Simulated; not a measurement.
# SiC: a one-atom displacement scan

The task, for SiC: measure how stiffly atom 3 (C) is held.

Program: an electronic-structure code. Level of theory: DFT PBE, scalar-relativistic, plane waves, PAW. These are calculated values, not measurements.

3 further runs of the same task are left out: 3 set aside as unsound or not needed.

## 1. The system as given

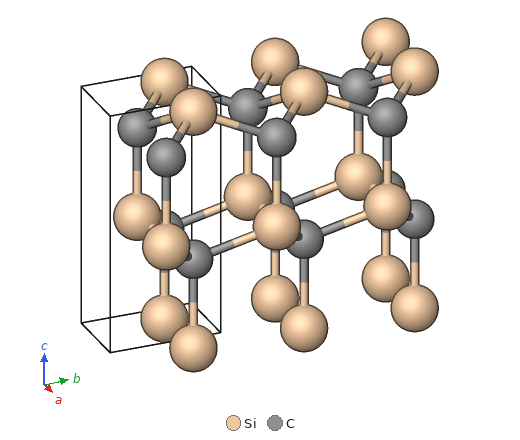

Start, viewed slightly off an axis; silicon light orange, carbon grey. 2×3×1 cells are drawn.

As a file:

```xyz
4
Lattice="3.0920 0.0000 0.0000 -1.5460 2.6777 0.0000 0.0000 0.0000 5.0738" Properties=species:S:1:pos:R:3 pbc="T T T"
Si    0.0000    1.7852    0.0232
Si    1.5460    0.8926    2.5600
C     0.0000    1.7852    1.9302
C     1.5460    0.8926    4.4671
```

This cell was relaxed beforehand with the same method: volume 10.50 Å³/atom, gap on the mesh 2.31 eV.

## 2. The reference: the undisturbed cell on the scan's mesh

File input.yaml:

```yaml
crystal:
  lattice:
    - [3.0919867344, 0.0, 0.0]
    - [-1.5459933672, 2.6777390602, 0.0]
    - [0.0, 0.0, 5.0737646004]
  atoms:
    - { symbol: Si, position: [0.3333333333, 0.6666666667, 0.0045636718] }
    - { symbol: Si, position: [0.6666666667, 0.3333333333, 0.5045636718] }
    - { symbol: C, position: [0.3333333333, 0.6666666667, 0.3804363282] }
    - { symbol: C, position: [0.6666666667, 0.3333333333, 0.8804363282] }
basis:
  ecutwfc: 420
kpoints:
  mp_grid: { grid: [12, 12, 6] }
hamiltonian:
  xc: pbe
scf:
  occupations: { method: gaussian, width: 0.05 }
output:
  forces: true
  stress: true
  eigenvalues: true
  write_density: true
  write_potential: true
  elf: true
  volumetric_format: npy
```

Launch:

```console
$ dft run input.yaml --threads 1 --pin off --max-ram 2560MiB --backend cpu --events-out ev --progress --plain --runs-dir out
```

Log (excerpt; [...] marks lines left out):

```text
Warning: RAYON_NUM_THREADS=1 ignored (pool sized by the plan → 1); use --threads N
[...]
Pseudopotentials: kind: paw
Pseudopotential: Si, paw, valence charge 4, recommended cutoff 420 eV (normal), Si.paw
Pseudopotential: C, paw, valence charge 4, recommended cutoff 420 eV (normal), C.paw
Functional definition: PBE
[...]
Crystal: 4 atoms, lattice volume = 42.008 Å³
Basis set: ecut = 420 eV, 809 PW (Γ), exchange–correlation on 48×48×72 points (8 copies of the dense FFT grid, shifted against one another)
Bands: 12, of which v1, the nominal top of the filled ones, is band 8 counted from 1 (7 counted from 0)
Symmetry: 12 space group operations
Space group: P63mc (ITA 186), of the structure as read, at distance tolerance 3.5e-5 Å
[...]
SCF converged after 6 iterations
Free energy (F): -1774.309080 eV
[...]
E sigma→0 (E₀):  -1774.309080 eV
Fermi energy:    10.589898 eV
[...]
--- Forces (eV/Å), atoms counted from 1 ---
  atom   1  Si     0.00000000     0.00000000     0.00212296
  atom   2  Si     0.00000000    -0.00000000     0.00212296
  atom   3  C      0.00000000     0.00000000    -0.00212446
  atom   4  C     -0.00000000    -0.00000000    -0.00212446
[...]
--- Stress (GPa, compression-positive) ---
        0.000826      -0.000000      -0.000000
       -0.000000       0.000826      -0.000000
       -0.000000      -0.000000       0.046652
  P = ⅓ Tr σ = 0.0161 GPa (0.161 kbar)
--- Band table (eV; the first three rows and the last of 76) ---
  k-point 0: bands = ["-6.0093", "-2.4991", "0.8285", "8.1269", "8.1269", "9.3289", "9.4356", "9.4356", "14.1039", "15.4681", "16.0136", "16.0136"]
[...]
```

It took 5.4 s on 1 thread of Intel Xeon Platinum 8259CL at 2.50GHz (Skylake/Cascade Lake), shared host; peak memory 0.4 GiB.

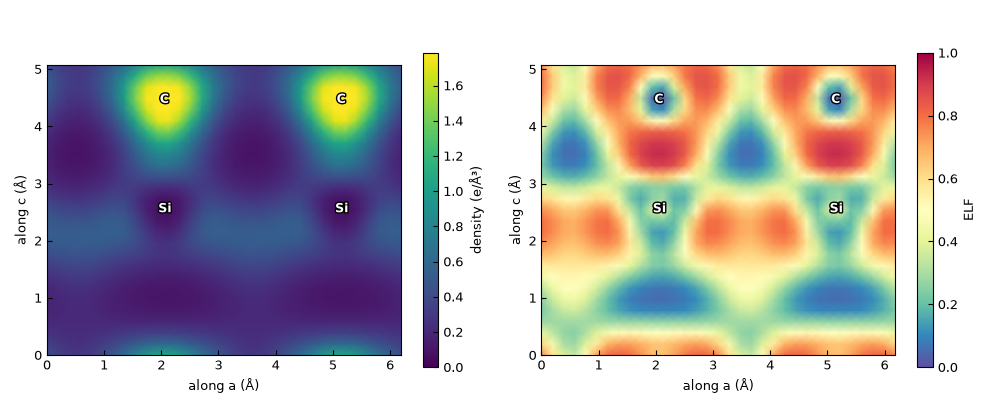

Density (left) and ELF (right) in a lattice plane of the grid's cell (edges 3.09 and 5.07 Å, at 0.333 of the third edge), which holds Si and C. Only atoms in the plane are labelled. Both are smooth fields of the valence electrons: close to the nuclei they are not physical.

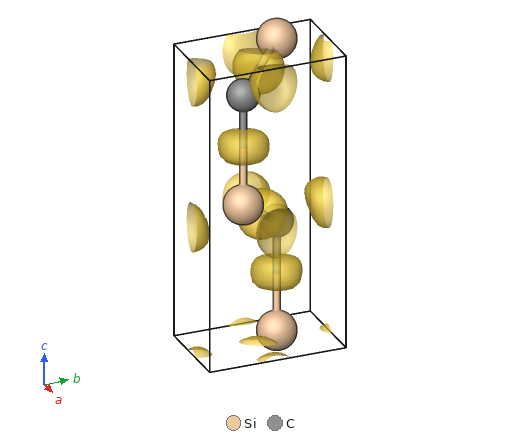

Surface of ELF = 0.85, drawn in one cell.

The highest ELF values outside the cores: 0.93 on the Si–C line, 1.0 Å from Si.

Reference values: F = -1774.3091 eV; pressure 0.02 GPa; largest force 0.002 eV/Å; gap on the mesh 2.31 eV.

## 3. Variant: mixing.algorithm broyden, mixing.beta 0.9, mixing.ndim 2, chi_scale 0.3

Changes to input.yaml since step 2:

```diff
@@ -18,9 +18,7 @@
   occupations: { method: gaussian, width: 0.05 }
+  mixing: { algorithm: broyden, beta: 0.9, ndim: 2 }
+  initial_density: { chi_scale: 0.3 }
 output:
   forces: true
+  eigenvalues: true
   stress: true
-  eigenvalues: true
-  write_density: true
-  write_potential: true
-  elf: true
-  volumetric_format: npy
```

Launch:

```console
$ dft run input.yaml --threads 1 --pin off --max-ram 2560MiB --backend cpu --events-out ev --progress --plain --runs-dir out
```

Log (excerpt; [...] marks lines left out):

```text
Warning: RAYON_NUM_THREADS=1 ignored (pool sized by the plan → 1); use --threads N
[...]
[... 4 set-up lines as earlier in the session ...]
[...]
Crystal: 4 atoms, lattice volume = 42.008 Å³
[...]
  atom   3  C      0.00000000     0.00000000    -0.00215098
  atom   4  C      0.00000000    -0.00000000    -0.00215098
[...]
--- Stress (GPa, compression-positive) ---
        0.000490      -0.000000      -0.000000
        0.000000       0.000490      -0.000000
       -0.000000      -0.000000       0.046040
  P = ⅓ Tr σ = 0.0157 GPa (0.157 kbar)
--- Band table (eV; the first three rows and the last of 76) ---
  k-point 0: bands = ["-6.0094", "-2.4991", "0.8285", "8.1268", "8.1268", "9.3288", "9.4356", "9.4356", "14.1038", "15.4681", "16.0136", "16.0136"]
[...]
```

Wall time 5.1 s (1 thread of Intel Xeon Platinum 8259CL at 2.50GHz (Skylake/Cascade Lake), shared host); peak memory 0.36 GiB.

```
    run     ending  energy change  pressure (GPa)  gap (eV)  force (eV/Å)  cycles   time
 step 2  converged              0             0.0      2.31          0.00       6  5.4 s
variant  converged   0.0 meV/atom             0.0      2.31          0.00       8  5.1 s
```

With the changed mixing and start the energy agrees within 0.5 meV/atom.

## 4. Setting up a one-atom displacement scan

Atom 3 (C) is moved by x along the Cartesian unit vector (0.707, 0.707, 0.000); the cell and all other atoms stay fixed. Forces below are components along that vector, summed over the moved atoms. In a periodic cell its images move with it.

## 5. At x = -0.600 Å

Changes to input.yaml since step 2:

```diff
@@ -8,3 +8,3 @@
     - { symbol: Si, position: [0.6666666667, 0.3333333333, 0.5045636718] }
-    - { symbol: C, position: [0.3333333333, 0.6666666667, 0.3804363282] }
+    - { symbol: C, position: [0.116898691, 0.508225512, 0.3804363282] }
     - { symbol: C, position: [0.6666666667, 0.3333333333, 0.8804363282] }
@@ -22,5 +22 @@
   eigenvalues: true
-  write_density: true
-  write_potential: true
-  elf: true
-  volumetric_format: npy
```

Launch:

```console
$ dft run input.yaml --threads 1 --pin off --max-ram 2560MiB --backend cpu --events-out ev --progress --plain --runs-dir out
```

Log (excerpt; [...] marks lines left out):

```text
Warning: RAYON_NUM_THREADS=1 ignored (pool sized by the plan → 1); use --threads N
[...]
[... 4 set-up lines as earlier in the session ...]
[...]
Crystal: 4 atoms, lattice volume = 42.008 Å³
[...]
  atom   3  C     24.68567705    11.04983383   -12.74739211
  atom   4  C     -0.38983018    -0.22803298    -0.07902463
[...]
--- Stress (GPa, compression-positive) ---
       79.239905      34.956575     -48.704021
       34.956571      11.055330     -17.512560
      -48.704024     -17.512569      23.716523
  P = ⅓ Tr σ = 38.0039 GPa (380.039 kbar)
--- Band table (eV; the first three rows and the last of 436) ---
  k-point 0: bands = ["-6.1286", "-2.7379", "0.7861", "6.9542", "8.4192", "8.6685", "9.4727", "9.8238", "13.4574", "14.9012", "15.8648", "16.2120"]
[...]
```

Run time: 23 s. Hardware: 1 thread of Intel Xeon Platinum 8259CL at 2.50GHz (Skylake/Cascade Lake), shared host; peak memory 0.58 GiB.

## 6. x = 0.450 Å

Changes to input.yaml since step 5:

```diff
@@ -8,3 +8,3 @@
     - { symbol: Si, position: [0.6666666667, 0.3333333333, 0.5045636718] }
-    - { symbol: C, position: [0.116898691, 0.508225512, 0.3804363282] }
+    - { symbol: C, position: [0.4956593151, 0.7854975327, 0.3804363282] }
     - { symbol: C, position: [0.6666666667, 0.3333333333, 0.8804363282] }
```

Launch:

```console
$ dft run input.yaml --threads 1 --pin off --max-ram 2560MiB --backend cpu --events-out ev --progress --plain --runs-dir out
```

Log (excerpt; [...] marks lines left out):

```text
[...]
SCF converged after 6 iterations
Free energy (F): -1772.861942 eV
[...]
E sigma→0 (E₀):  -1772.861942 eV
Fermi energy:    10.848965 eV
[...]
--- Forces (eV/Å), atoms counted from 1 ---
  atom   1  Si     0.67148331     0.71220253     0.38747928
  atom   2  Si     0.43513294     6.06708280     2.61213854
  atom   3  C     -1.09736676    -6.86437943    -2.94114340
  atom   4  C     -0.00920877     0.08519896    -0.05841998
[...]
--- Stress (GPa, compression-positive) ---
        0.085026      -8.864734      -3.074847
       -8.864741      24.766675       8.995583
       -3.074855       8.995591       2.712929
  P = ⅓ Tr σ = 9.1882 GPa (91.882 kbar)
--- Band table (eV; the first three rows and the last of 436) ---
  k-point 0: bands = ["-6.0594", "-2.6012", "0.8410", "6.9329", "8.5839", "9.0105", "9.2934", "10.3274", "13.8436", "14.8932", "16.0541", "16.4203"]
[...]
```

It took 21 s on 1 thread of Intel Xeon Platinum 8259CL at 2.50GHz (Skylake/Cascade Lake), shared host; peak memory 0.56 GiB.

## 7. Point x = -0.300 Å

Changes to input.yaml since step 6:

```diff
@@ -8,3 +8,3 @@
     - { symbol: Si, position: [0.6666666667, 0.3333333333, 0.5045636718] }
-    - { symbol: C, position: [0.4956593151, 0.7854975327, 0.3804363282] }
+    - { symbol: C, position: [0.2251160122, 0.5874460893, 0.3804363282] }
     - { symbol: C, position: [0.6666666667, 0.3333333333, 0.8804363282] }
```

Launch:

```console
$ dft run input.yaml --threads 1 --pin off --max-ram 2560MiB --backend cpu --events-out ev --progress --plain --runs-dir out
```

Log (excerpt; [...] marks lines left out):

```text
[...]
SCF converged after 7 iterations
Free energy (F): -1773.244105 eV
[...]
E sigma→0 (E₀):  -1773.244105 eV
Fermi energy:    10.747050 eV
[...]
--- Forces (eV/Å), atoms counted from 1 ---
  atom   1  Si    -0.49144743    -0.46835416     0.22852573
  atom   2  Si    -6.43560705    -3.86056848     2.04830567
  atom   3  C      6.99815557     4.36089576    -2.24456410
  atom   4  C     -0.07114131    -0.03200138    -0.03229057
[...]
--- Stress (GPa, compression-positive) ---
       18.418690      11.460135     -10.861426
       11.460138       0.171778      -5.441989
      -10.861425      -5.441990       2.850408
  P = ⅓ Tr σ = 7.1470 GPa (71.470 kbar)
--- Band table (eV; the first three rows and the last of 436) ---
  k-point 0: bands = ["-6.0513", "-2.5785", "0.8167", "7.3274", "8.5218", "8.9694", "9.5331", "9.8458", "13.9558", "15.2958", "16.0256", "16.0672"]
[...]
```

Run time: 29 s. Hardware: 1 thread of Intel Xeon Platinum 8259CL at 2.50GHz (Skylake/Cascade Lake), shared host; peak memory 0.59 GiB.

## 8. At x = 0.150 Å

Changes to input.yaml since step 7:

```diff
@@ -8,3 +8,3 @@
     - { symbol: Si, position: [0.6666666667, 0.3333333333, 0.5045636718] }
-    - { symbol: C, position: [0.2251160122, 0.5874460893, 0.3804363282] }
+    - { symbol: C, position: [0.3874419939, 0.7062769553, 0.3804363282] }
     - { symbol: C, position: [0.6666666667, 0.3333333333, 0.8804363282] }
@@ -22 +22,5 @@
   eigenvalues: true
+  write_density: true
+  write_potential: true
+  elf: true
+  volumetric_format: npy
```

Launch:

```console
$ dft run input.yaml --threads 1 --pin off --max-ram 2560MiB --backend cpu --events-out ev --progress --plain --runs-dir out
```

Log (excerpt; [...] marks lines left out):

```text
Warning: RAYON_NUM_THREADS=1 ignored (pool sized by the plan → 1); use --threads N
[...]
[... 4 set-up lines as earlier in the session ...]
[...]
Crystal: 4 atoms, lattice volume = 42.008 Å³
[...]
  atom   3  C     -1.40714780    -2.02952120    -0.39977073
  atom   4  C     -0.00685601     0.00328832    -0.01053737
[...]
--- Stress (GPa, compression-positive) ---
       -2.014785      -3.017557       1.068463
       -3.017557       5.425893       2.300832
        1.068462       2.300831       0.312585
  P = ⅓ Tr σ = 1.2412 GPa (12.412 kbar)
--- Band table (eV; the first three rows and the last of 436) ---
  k-point 0: bands = ["-6.0179", "-2.5153", "0.8278", "7.7328", "8.4045", "9.2052", "9.3357", "9.7276", "14.0759", "15.4088", "16.0165", "16.0325"]
[...]
```

Wall time 32 s (1 thread of Intel Xeon Platinum 8259CL at 2.50GHz (Skylake/Cascade Lake), shared host); peak memory 0.57 GiB.

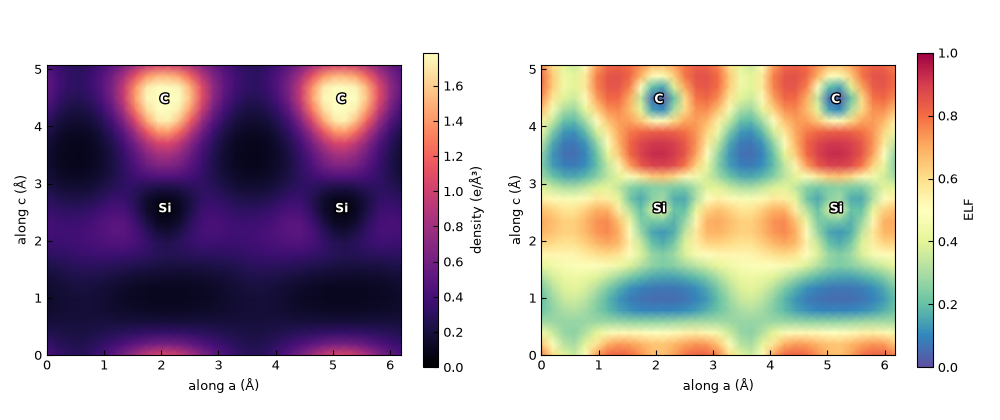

Density (left) and ELF (right) in a lattice plane of the grid's cell (edges 3.09 and 5.07 Å, at 0.333 of the third edge), which holds Si and C. Only atoms in the plane are labelled. Both are smooth fields of the valence electrons: close to the nuclei they are not physical.

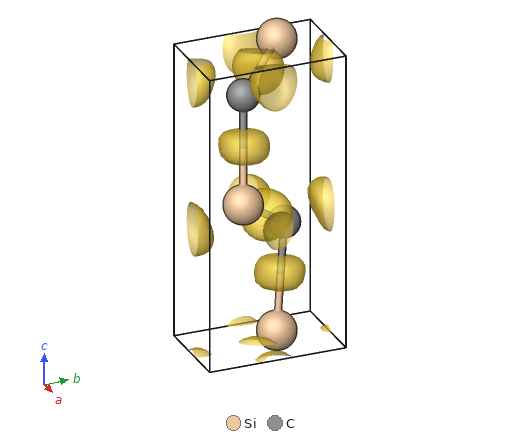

Surface of ELF = 0.85, drawn in one cell.

Maxima of ELF outside the ion cores: 0.93 on the C–Si line, 1.0 Å from C.

[end of part 1 of 3]
